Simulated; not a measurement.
System: InSbSe3 (model structure).

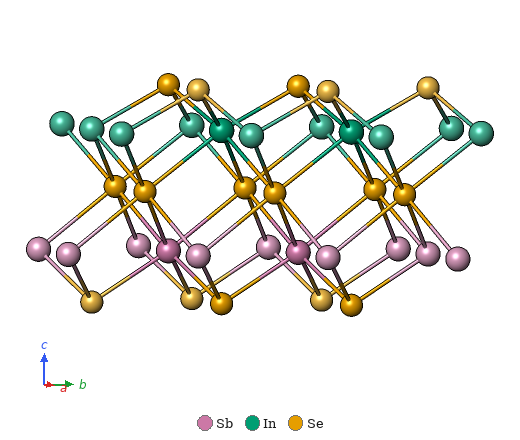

The structure (antimony pink, indium teal, selenium orange). 1×2×1 cells are drawn. Some periodic images of atoms are drawn too.

The cell holds 5 atoms: 1 Sb, 1 In and 3 Se. Its edges and angles: a = 4.136 Å, b = 4.136 Å, c = 37.045 Å, α = 90.0°, β = 90.0°, γ = 60.0°. All Bi replaced by Sb in a single layer of InBiSe3. Vacuum lies along c.

```
Sb In Se
1.0
     4.13612    0.00000    0.00000
     2.06806    3.58198    0.00000
     0.00000    0.00000   37.04531
Sb In Se
1 1 3
Direct
  0.33333 0.33333 0.25989
  0.66667 0.66667 0.36061
  0.00000 0.00000 0.31098
  0.66667 0.66667 0.21828
  0.33333 0.33333 0.39638
```

Level of theory: DFT, PBE, plane-wave PAW, default files, scalar-relativistic, independent-particle optical response without local fields. Run with response mesh 12×12×1, line width 0.05 eV, cutoff 420 eV, fixed occupations, geometry relaxed. Values taken over the cell's volume include its vacuum. The atoms keep their fractional positions in the strained cell; they aren't relaxed. Excitons and phonon-assisted transitions are missing, and so are local fields; PBE gaps are as a rule too small, which pulls the onset down and the polarisability up.

Q: Predict the absorbance of the free sheet against photon energy.

Light drives vertical transitions, so the absorption sets in only above the least direct gap, 1.15 eV, apart from the broadening. The most distinct maxima of the absorbance of the free sheet, E ∥ x or y lie at 1.70, 2.35, 3.00, 3.75 and 7.75 eV, the highest at 3 eV. It passes 3 % of its top at 1.25 eV.

The absorbance of the free sheet, E ∥ x or y has structure finer than the step of the table below, so its rows give means over 1 eV, whole bins alone (the curve runs from 0 to 15 eV). Peaks (eV: height): 1.7: 20.8, 2.4: 22.1, 3.0: 37.6, 3.8: 24.8, 5.4: 16.4, 5.8: 12.7, 7.8: 17.6.

Table of absorbance of the free sheet, E ∥ x or y by photon energy; means over each step:

```tsv
photon energy (eV)	absorbance of the free sheet, E ∥ x or y (%)
1	1.89
2	15.9
3	23.9
4	16.7
5	9.92
6	9.40
7	12.6
8	13.6
9	9.06
10	7.61
11	6.52
12	5.38
13	4.56
14	3.75
```

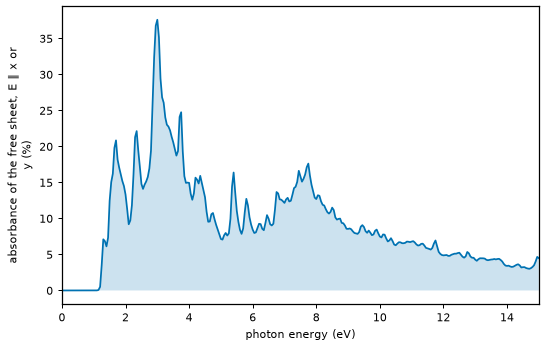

Absorbance of the free sheet, E ∥ x or y against photon energy.

The run (SCF and optical response, PBE, InSbSe3, 5 atoms, k-mesh 8×8×1, cutoff 420 eV, dense mesh 12×12×1) took 2 min on 4 threads of Intel Xeon Platinum 8175M at 2.50GHz (Skylake/Cascade Lake), shared host.

[Logs are printed without paths, hosts, clocks, repeated set-up lines and the standing remarks that a program may print on its own settings, such as how far it seeks lower states.]

[Hosts, paths, dates, database ids (printed as entryN), source tags and the programs' standing remarks are cut or masked in the printed files.]
